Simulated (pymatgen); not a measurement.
# SiO₂ seen with X-rays and with neutrons

SiO₂ in the tetragonal space group P4₁2₁2; a = 7.464 Å and c = 8.620 Å. Both patterns were computed from this one structure by kinematic theory, for Cu Kα₁ radiation (1.5406 Å) and neutrons of 1.1545 Å (nuclear scattering alone). The axis d doesn’t depend on the wavelength, so lines of the same planes stand at the same place.

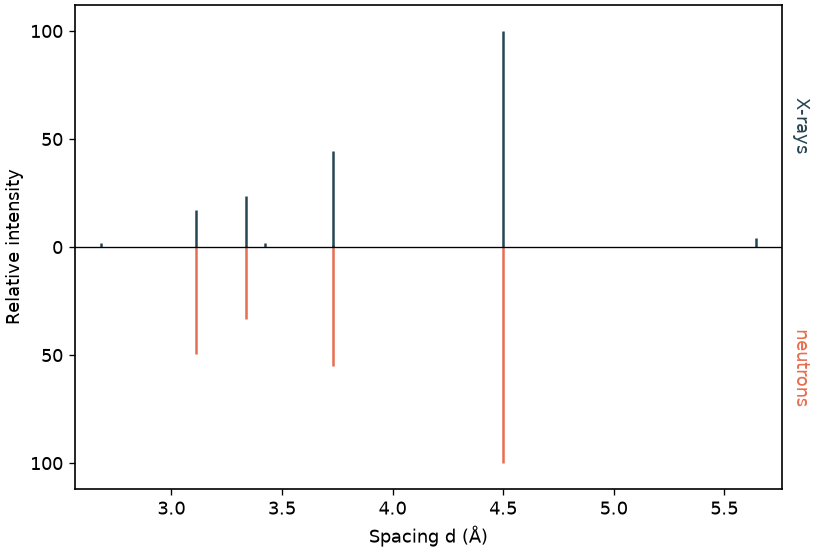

(111), at d = 4.501 Å, is the strongest line with both in the range shown. (211) goes from 17 % with X-rays to 49 % with neutrons. X-rays scatter from electrons, so Si with 14 of them outweighs O with 8, and the atoms' scattering falls off towards small d. Neutrons scatter from nuclei, without such a fall-off, and with scattering lengths that have nothing to do with the number of electrons: 4.1 fm for Si and 5.8 fm for O. Both patterns are scaled to their strongest line in the range shown; lines under about 2 % are missing.

Run times and hardware (pymatgen, SiO2), all on 1 thread of Arm Neoverse N1, shared host:

| run | wall time |
| --- | --- |
| X-ray powder pattern | 2.6 s |
| neutron powder pattern | 2.7 s |
